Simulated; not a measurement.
**CrAu2: one candidate of a structure search**

Aim: relax a trial structure of CrAu2 and see where it ends.

Computed with an electronic-structure code (DFT PBE, scalar-relativistic, plane waves, PAW, unless a step's input says otherwise).

## Step 1: The structure to begin with

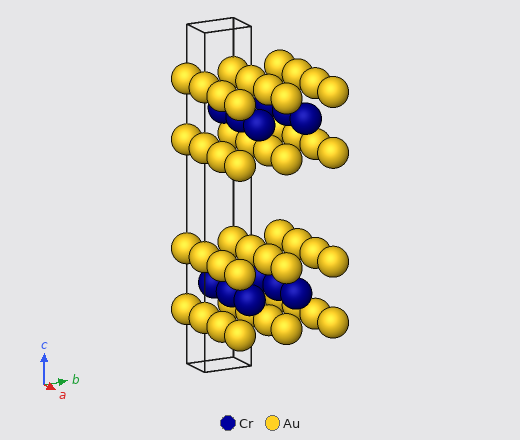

The starting structure, seen slightly off an axis (chromium blue, gold amber). 3×2×1 cells are drawn. Atoms on the faces are drawn again on the opposite ones.

Structure file:

```xyz
6
Lattice="3.1401 0.0000 0.0000 -1.5701 2.7194 0.0000 0.0000 0.0000 16.2221" Properties=species:S:1:pos:R:3 pbc="T T T"
Cr    1.5701    0.9065    4.0555
Cr    0.0000    1.8130   12.1666
Au    0.0000    0.0000    5.5092
Au    0.0000    0.0000    2.6018
Au    0.0000    0.0000   13.6203
Au    0.0000    0.0000   10.7129
```

Recipe of the guess: species swapped into a database cell of NbS2 (P6_3/mmc, No. 194), with Cr on the Nb sites and Au on the S sites. The dimensions are guesses.

## Step 2: The guess as it stands, on a coarse mesh

The input, input.yaml:

```yaml
crystal:
  lattice:
    - [3.14012215, 0.0, 0.0]
    - [-1.57006107, 2.71942555, 0.0]
    - [0.0, 0.0, 16.2220877]
  atoms:
    - { symbol: Cr, position: [0.66666667, 0.33333333, 0.25], spin: 3.0 }
    - { symbol: Cr, position: [0.33333333, 0.66666667, 0.75], spin: -3.0 }
    - { symbol: Au, position: [0.0, 0.0, 0.33961236] }
    - { symbol: Au, position: [0.0, 0.0, 0.16038764] }
    - { symbol: Au, position: [0.0, 0.0, 0.83961236] }
    - { symbol: Au, position: [0.0, 0.0, 0.66038764] }
basis:
  ecutwfc: 420
kpoints:
  mp_grid: { grid: [6, 6, 1] }
hamiltonian:
  xc: pbe
scf:
  occupations: { method: gaussian, width: 0.1 }
  lower_state_search: "off"
output:
  forces: true
  stress: true
  eigenvalues: true
  populations: true
magnetization:
  spin_polarized: true
```

Started as:

```bash
$ dft run input.yaml --threads 1 --pin off --max-ram 2560MiB --backend cpu --events-out ev --progress --plain --runs-dir out
```

Log, cut to the lines that bear on the results:

```text
Warning: RAYON_NUM_THREADS=1 ignored (pool sized by the plan → 1); use --threads N
[...]
Pseudopotentials: kind: paw
Pseudopotential: Cr, paw, valence charge 14, recommended cutoff 420 eV (normal), Cr.paw
Pseudopotential: Au, paw, valence charge 19, recommended cutoff 420 eV (normal), Au.paw
Functional definition: PBE
[...]
Crystal: 6 atoms, lattice volume = 138.526 Å³
Basis set: ecut = 420 eV, 2695 PW (Γ), exchange–correlation on 48×48×240 points (8 copies of the dense FFT grid, shifted against one another)
Bands: 66, of which v1, the nominal top of the filled ones, is band 52 counted from 1 (51 counted from 0)
Symmetry: 12 space group operations
Space group: P-6m2 (ITA 187), of the structure as read, at distance tolerance 5.2e-5 Å
[...]
  atom   3  Au     0.00000000     0.00000000     6.21369305
  atom   4  Au     0.00000000     0.00000000    -6.21369305
  atom   5  Au    -0.00000000    -0.00000000     6.21371447
  atom   6  Au    -0.00000000    -0.00000000    -6.21371447
[...]
--- Stress (GPa, compression-positive) ---
       28.507628       0.000000       0.000000
        0.000000      28.507628       0.000000
        0.000000       0.000000      41.373679
  P = ⅓ Tr σ = 32.7963 GPa (327.963 kbar)
--- Band table (eV; the first three rows and the last of 14) ---
[...]
--- Löwdin populations: 6 sites ---
  site symbol       q [e]    m [muB]
     0     Cr     14.0960     3.0547
     1     Cr     14.0960    -3.0548
     2     Au     18.7753     0.1519
     3     Au     18.7753     0.1519
     4     Au     18.7753    -0.1519
     5     Au     18.7753    -0.1519
  spilling = 0.006799 (of n_electrons = 104.000000)
```

Wall time 23 s (1 thread of Arm Neoverse V2, shared host); peak memory 0.43 GiB.

Per atom:

```tsv
atom	moment in the atom's sphere (μB)	Löwdin electrons
Cr1	2.58	14.10
Cr2	-2.58	14.10
Au3	0.15	18.78
Au4	0.15	18.78
Au5	-0.15	18.78
Au6	-0.15	18.78
```

The Löwdin counts miss 0.71 of the 104 electrons, which the atomic orbitals do not span, so they are no charges.

The probe gives pressure 32.8 GPa, largest force 6.21 eV/Å, gap on this mesh none (metal). A cheap, loose relaxation comes first.

[end of part 1 of 4]
